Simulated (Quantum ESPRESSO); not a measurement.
## LiBr (Fm-3m): phonons by level of theory

How much do the vibrations of LiBr (Fm-3m) move from one level of theory to another?

Method: DFT LDA, scalar-relativistic, plane waves, PseudoDojo norm-conserving pseudopotentials, in Quantum ESPRESSO 7.5.

### Step 1. Set-up

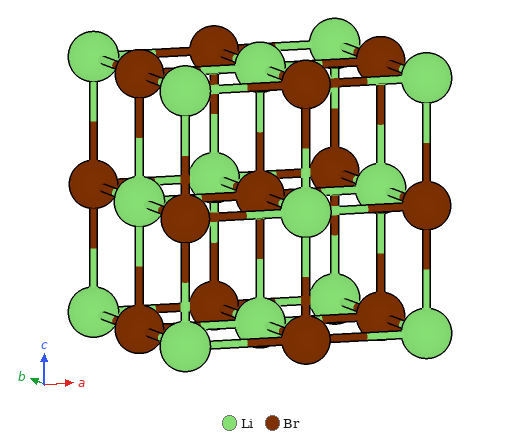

The starting structure, seen slightly off an axis (lithium green, bromine brown). This picture shows the conventional cell, with its axes. Some periodic images of atoms are drawn too.

### Step 2. A first look

Before anything dear is run, a loose run with smearing shows whether this is a metal and how far the cell is from rest.

The input, probe.in:

```
&CONTROL
  calculation = 'scf'
  prefix      = 'x'
  outdir      = './tmp'
  pseudo_dir  = './pseudo'
  tprnfor     = .true.
  tstress     = .true.
  verbosity   = 'high'
/
&SYSTEM
  ibrav       = 0
  nat         = 2
  ntyp        = 2
  ecutwfc     = 74.0
  occupations = 'smearing'
  smearing    = 'gaussian'
  degauss     = 0.01
/
&ELECTRONS
  conv_thr         = 1.0d-07
  mixing_beta      = 0.7
  electron_maxstep = 100
/
ATOMIC_SPECIES
 Li      6.9400  Li.upf
 Br     79.9040  Br.upf
CELL_PARAMETERS angstrom
     0.000000000    2.750650000    2.750650000
     2.750650000    0.000000000    2.750650000
     2.750650000    2.750650000    0.000000000
ATOMIC_POSITIONS crystal
 Li     0.000000000   0.000000000   0.000000000
 Br     0.500000000   0.500000000   0.500000000
K_POINTS automatic
 6 6 6 0 0 0
```

Run with:

```sh
$ OMP_NUM_THREADS=1 mpirun -n 4 pw.x -nk 4 -in probe.in > probe.out
```

The log of the run:

```text
[banners, grids, parts of the stress and lines that vanish by symmetry left out]
Program PWSCF v.7.5
     Message from routine setup:
     using ibrav=0 with symmetry is DISCOURAGED, use correct ibrav instead
[...]
kinetic-energy cutoff     =      74.0000  Ry
     charge density cutoff     =     296.0000  Ry
     scf convergence threshold =      1.0E-07
[...]
Exchange-correlation= SLA  PW   NOGX NOGC
                           (   1   4   0   0   0   0   0)
[...]
48 Sym. Ops., with inversion, found
[...]
(     0          1          0      )
                  (     0          0          1      )
[...]
( -0.0000000  1.0000000  0.0000000 )
                  ( -0.0000000  0.0000000  1.0000000 )
[...]
(     1          0         -1      )
                  (     0          0         -1      )
[...]
(  0.0000000 -1.0000000 -0.0000000 )
[...]
(    -1          1          0      )
                  (     0          1         -1      )
[...]
( -1.0000000  0.0000000 -0.0000000 )
                  ( -0.0000000  1.0000000 -0.0000000 )
[...]
number of k points=    16  Gaussian smearing, width (Ry)=  0.0100
[...]
End of self-consistent calculation
[...]
the Fermi energy is     4.3652 ev
!    total energy              =     -46.02896098 Ry
[...]
convergence has been achieved in   5 iterations
[...]
atom    1 type  1   force =     0.00000000    0.00000000   -0.00000000
     atom    2 type  2   force =     0.00000000    0.00000000    0.00000000
[...]
Total force =     0.000000     Total SCF correction =     0.000000
[...]
total   stress  (Ry/bohr**3)                   (kbar)     P=      -28.35
[...]
XML data file, charge density, pseudopotentials, collected wavefunctions

   JOB DONE.
```

The job ended after 7 s (4 MPI ranks of Intel Xeon at 2.50GHz (Skylake/Cascade Lake), shared host).

Read from the output:

```yaml
volume_per_atom: 20.81 Å³
pressure: -2.835 GPa
gap_on_the_k_mesh: 4.643 eV
```

A gap of 4.6 eV opens on this mesh, so the crystal is taken as an insulator; the start stands at -2.8 GPa.

### Step 3. Relaxation

The relaxation runs at a cutoff a fifth above that of the response, since stress converges more slowly with the basis than frequencies do. Forces and stress are brought to rest with tight thresholds.

The input, relax.in:

```
&CONTROL
  calculation   = 'vc-relax'
  prefix        = 'x'
  outdir        = './tmp'
  pseudo_dir    = './pseudo'
  tprnfor       = .true.
  tstress       = .true.
  forc_conv_thr = 2.0d-05
  etot_conv_thr = 1.0d-07
  nstep         = 40
/
&SYSTEM
  ibrav       = 0
  nat         = 2
  ntyp        = 2
  ecutwfc     = 89
  occupations = 'fixed'
  nbnd        = 7
/
&ELECTRONS
  conv_thr         = 1.0d-11
  mixing_beta      = 0.7
  electron_maxstep = 100
/
&IONS
/
&CELL
  press_conv_thr = 0.2
/
ATOMIC_SPECIES
 Li      6.9400  Li.upf
 Br     79.9040  Br.upf
CELL_PARAMETERS angstrom
     0.000000000    2.750650000    2.750650000
     2.750650000    0.000000000    2.750650000
     2.750650000    2.750650000    0.000000000
ATOMIC_POSITIONS crystal
 Li     0.000000000   0.000000000   0.000000000
 Br     0.500000000   0.500000000   0.500000000
K_POINTS automatic
 6 6 6 0 0 0
```

Run with:

```sh
$ OMP_NUM_THREADS=1 mpirun -n 4 pw.x -nk 4 -in relax.in > relax.out
```

The log of the run:

```text
[banners, grids, parts of the stress and lines that vanish by symmetry left out]
[banner, memory and clock lines left out]
Program PWSCF v.7.5

[...]
kinetic-energy cutoff     =      89.0000  Ry
     charge density cutoff     =     356.0000  Ry
     scf convergence threshold =      1.0E-11
[...]
energy convergence thresh.=      1.0E-07
     force convergence thresh. =      2.0E-05
     press convergence thresh. =      2.0E-01
     Exchange-correlation= SLA  PW   NOGX NOGC
                           (   1   4   0   0   0   0   0)
[...]
48 Sym. Ops., with inversion, found
[...]
number of k points=    16
[...]
End of self-consistent calculation
[...]
highest occupied, lowest unoccupied level (ev):     1.7657    6.4097
!    total energy              =     -46.02897389 Ry
[...]
convergence has been achieved in   8 iterations
[...]
atom    1 type  1   force =     0.00000000    0.00000000   -0.00000000
     atom    2 type  2   force =    -0.00000000    0.00000000    0.00000000
     Total force =     0.000000     Total SCF correction =     0.000000
[...]
total   stress  (Ry/bohr**3)                   (kbar)     P=      -27.98
[...]
number of bfgs steps    =   0
[...]
CELL_PARAMETERS (angstrom)
[...]
ATOMIC_POSITIONS (crystal)
Li              -0.0000000000       -0.0000000000        0.0000000000
Br               0.5000000000        0.5000000000        0.5000000000
[...]
New effective cutoffs (rho, wfc):  358.46   89.85
[...]
End of self-consistent calculation
[...]
highest occupied, lowest unoccupied level (ev):     1.8905    6.5971
!    total energy              =     -46.02969260 Ry
[...]
convergence has been achieved in   5 iterations
[...]
atom    1 type  1   force =     0.00000000    0.00000000   -0.00000000
     atom    2 type  2   force =    -0.00000000   -0.00000000    0.00000000
     Total force =     0.000000     Total SCF correction =     0.000000
[...]
total   stress  (Ry/bohr**3)                   (kbar)     P=      -24.99
[...]
number of bfgs steps    =   1
[...]
WARNING: bfgs curvature condition failed, Theta= 0.904
[...]
CELL_PARAMETERS (angstrom)
[...]
ATOMIC_POSITIONS (crystal)
Li              -0.0000000000       -0.0000000000        0.0000000000
Br               0.5000000000        0.5000000000        0.5000000000
[...]
New effective cutoffs (rho, wfc):  363.65   91.15
[...]
End of self-consistent calculation
[...]
highest occupied, lowest unoccupied level (ev):     2.0830    6.8873
!    total energy              =     -46.03059984 Ry
[...]
convergence has been achieved in   6 iterations
[...]
atom    1 type  1   force =     0.00000000    0.00000000   -0.00000000
     atom    2 type  2   force =    -0.00000000    0.00000000   -0.00000000
     Total force =     0.000000     Total SCF correction =     0.000000
[...]
total   stress  (Ry/bohr**3)                   (kbar)     P=      -20.06
[...]
number of bfgs steps    =   2
[...]
CELL_PARAMETERS (angstrom)
[...]
ATOMIC_POSITIONS (crystal)
[...]
New effective cutoffs (rho, wfc):  371.66   93.16
[...]
End of self-consistent calculation
[...]
Total force =     0.000000     Total SCF correction =     0.000000
[...]
total   stress  (Ry/bohr**3)                   (kbar)     P=      -11.54
[...]
number of bfgs steps    =   3
[...]
CELL_PARAMETERS (angstrom)
[...]
ATOMIC_POSITIONS (crystal)
[...]
New effective cutoffs (rho, wfc):  382.36   95.84
[...]
End of self-consistent calculation
[...]
highest occupied, lowest unoccupied level (ev):     2.7949    7.9707
!    total energy              =     -46.03192805 Ry
[...]
convergence has been achieved in   7 iterations
[...]
atom    1 type  1   force =    -0.00000000    0.00000000   -0.00000000
     atom    2 type  2   force =     0.00000000    0.00000000   -0.00000000
     Total force =     0.000000     Total SCF correction =     0.000000
[...]
total   stress  (Ry/bohr**3)                   (kbar)     P=        1.68
[...]
number of bfgs steps    =   4
[...]
CELL_PARAMETERS (angstrom)
[...]
ATOMIC_POSITIONS (crystal)
[...]
New effective cutoffs (rho, wfc):  381.00   95.50
[...]
End of self-consistent calculation
[...]
highest occupied, lowest unoccupied level (ev):     2.7424    7.8903
!    total energy              =     -46.03193518 Ry
[...]
convergence has been achieved in   5 iterations
[...]
atom    1 type  1   force =    -0.00000000    0.00000000   -0.00000000
     atom    2 type  2   force =    -0.00000000   -0.00000000   -0.00000000
     Total force =     0.000000     Total SCF correction =     0.000000
[...]
total   stress  (Ry/bohr**3)                   (kbar)     P=       -0.11
[...]
number of bfgs steps    =   5
[...]
CELL_PARAMETERS (angstrom)
[...]
ATOMIC_POSITIONS (crystal)
[...]
New effective cutoffs (rho, wfc):  381.09   95.52
[...]
End of self-consistent calculation
[...]
highest occupied, lowest unoccupied level (ev):     2.7456    7.8953
!    total energy              =     -46.03193521 Ry
[...]
convergence has been achieved in   4 iterations
[...]
atom    1 type  1   force =     0.00000000    0.00000000    0.00000000
     atom    2 type  2   force =     0.00000000   -0.00000000    0.00000000
     Total force =     0.000000     Total SCF correction =     0.000000
[...]
total   stress  (Ry/bohr**3)                   (kbar)     P=       -0.00
[...]
bfgs converged in   7 scf cycles and   6 bfgs steps
[...]
End of BFGS Geometry Optimization
     Final enthalpy           =     -46.0319352103 Ry
     File ./tmp/x.bfgs deleted, as requested
[...]
CELL_PARAMETERS (angstrom)
[...]
ATOMIC_POSITIONS (crystal)
Li              -0.0000000000       -0.0000000000        0.0000000000
Br               0.5000000000        0.5000000000        0.5000000000
[...]
Final scf calculation at the relaxed structure.
[...]
kinetic-energy cutoff     =      89.0000  Ry
     charge density cutoff     =     356.0000  Ry
     scf convergence threshold =      1.0E-13
[...]
press convergence thresh. =      2.0E-01
     Exchange-correlation= SLA  PW   NOGX NOGC
                           (   1   4   0   0   0   0   0)
[...]
48 Sym. Ops., with inversion, found
[...]
number of k points=    16
[...]
c_bands:  1 eigenvalues not converged
[...]
End of self-consistent calculation
[...]
highest occupied, lowest unoccupied level (ev):     2.7456    7.8953
!    total energy              =     -46.03193093 Ry
[...]
convergence has been achieved in   9 iterations
[...]
atom    1 type  1   force =     0.00000000    0.00000000   -0.00000000
     atom    2 type  2   force =    -0.00000000    0.00000000   -0.00000000
     Total force =     0.000000     Total SCF correction =     0.000000
[...]
total   stress  (Ry/bohr**3)                   (kbar)     P=       -0.01
[...]
XML data file, charge density, pseudopotentials, collected wavefunctions
```

Elapsed: 42 s, on 4 MPI ranks.

Step by step:

| step | energy less that of the first step (eV) | largest force (eV/Å) | pressure (GPa) | volume (Å³) |
| --- | --- | --- | --- | --- |
| 1 | 0.0000 | 0.0000 | -2.80 | 41.62 |
| 2 | -0.0098 | 0.0000 | -2.50 | 41.03 |
| 3 | -0.0221 | 0.0000 | -2.01 | 40.16 |
| 4 | -0.0350 | 0.0000 | -1.15 | 38.87 |
| 5 | -0.0402 | 0.0000 | 0.17 | 37.25 |
| 6 | -0.0403 | 0.0000 | -0.01 | 37.44 |
| 7 | -0.0403 | 0.0000 | 0.00 | 37.43 |
| 8 | -0.0402 | 0.0000 | 0.00 | 37.43 |

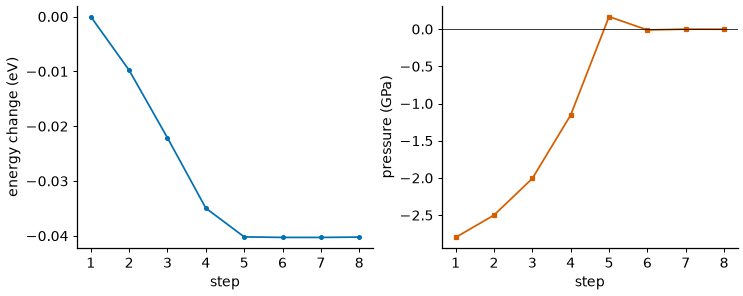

Energy and pressure along the relaxation.

```csv
"conventional cell, symmetrised",before,after,change
a (Å),5.501,5.310,-3.5 %
b (Å),5.501,5.310,-3.5 %
c (Å),5.501,5.310,-3.5 %
volume (Å³/atom),20.81,18.72,-10.1 %
```

Final coordinates:

```
Li Br
1.0
     0.00000    2.65505    2.65505
     2.65505    0.00000    2.65505
     2.65505    2.65505    0.00000
Li Br
1 1
Cartesian
  0.0000 0.0000 0.0000
  2.6550 2.6550 2.6550
```

The last row of the table of steps is pw.x's closing run on a basis chosen anew for the final cell, so its energy can jump.

Numbers from this step:

| Item | Value |
| --- | --- |
| volume per atom | 18.72 Å³ |
| pressure | -0.001 GPa |
| gap on the k-mesh | 5.150 eV |

The volume changes by -10.1 % from the cell with which this run began.

### Step 4. Self-consistent run for the response

The response is built on this ground state, so it is converged far tighter than an energy would need. With a gap, occupations are fixed, which also allows the response to an electric field.

The input, scf.in:

```
&CONTROL
  calculation = 'scf'
  prefix      = 'x'
  outdir      = './tmp'
  pseudo_dir  = './pseudo'
  tprnfor     = .true.
  tstress     = .true.
/
&SYSTEM
  ibrav       = 0
  nat         = 2
  ntyp        = 2
  ecutwfc     = 74.0
  occupations = 'fixed'
  nbnd        = 7
/
&ELECTRONS
  conv_thr         = 1.0d-12
  mixing_beta      = 0.7
  electron_maxstep = 100
/
ATOMIC_SPECIES
 Li      6.9400  Li.upf
 Br     79.9040  Br.upf
CELL_PARAMETERS angstrom
     0.000000000    2.655045218    2.655045218
     2.655045218    0.000000000    2.655045218
     2.655045218    2.655045218    0.000000000
ATOMIC_POSITIONS crystal
 Li     0.000000000   0.000000000   0.000000000
 Br     0.500000000   0.500000000   0.500000000
K_POINTS automatic
 6 6 6 0 0 0
```

Run with:

```sh
$ OMP_NUM_THREADS=1 mpirun -n 4 pw.x -nk 4 -in scf.in > scf.out
```

The log of the run:

```text
[banners, grids, parts of the stress and lines that vanish by symmetry left out]
[banner, memory and clock lines left out]
Program PWSCF v.7.5

[...]
kinetic-energy cutoff     =      74.0000  Ry
     charge density cutoff     =     296.0000  Ry
     scf convergence threshold =      1.0E-12
[...]
Exchange-correlation= SLA  PW   NOGX NOGC
                           (   1   4   0   0   0   0   0)
[...]
48 Sym. Ops., with inversion, found
[...]
number of k points=    16
[...]
End of self-consistent calculation
[...]
highest occupied, lowest unoccupied level (ev):     2.7457    7.8953
!    total energy              =     -46.03191777 Ry
[...]
convergence has been achieved in   8 iterations
[...]
atom    1 type  1   force =    -0.00000000   -0.00000000    0.00000000
     atom    2 type  2   force =     0.00000000    0.00000000    0.00000000
     Total force =     0.000000     Total SCF correction =     0.000000
[...]
total   stress  (Ry/bohr**3)                   (kbar)     P=       -0.10
[...]
XML data file, charge density, pseudopotentials, collected wavefunctions
```

Run time: 5.5 s. Hardware: 4 MPI ranks; 20 s of CPU time.

This step gave:

```yaml
pressure: -0.01 GPa
```

The cell stands at -0.01 GPa, close enough for phonons.

(Part 1 of 4 ends here.)

[Host names and launcher messages were left out of these logs when they were recorded.]

[Logs are printed without paths, hosts, clocks, repeated set-up lines and the standing remarks that a program may print on its own settings, such as how far it seeks lower states.]

[Hosts, paths, dates, database ids (printed as entryN), source tags and the programs' standing remarks are cut or masked in the printed files.]
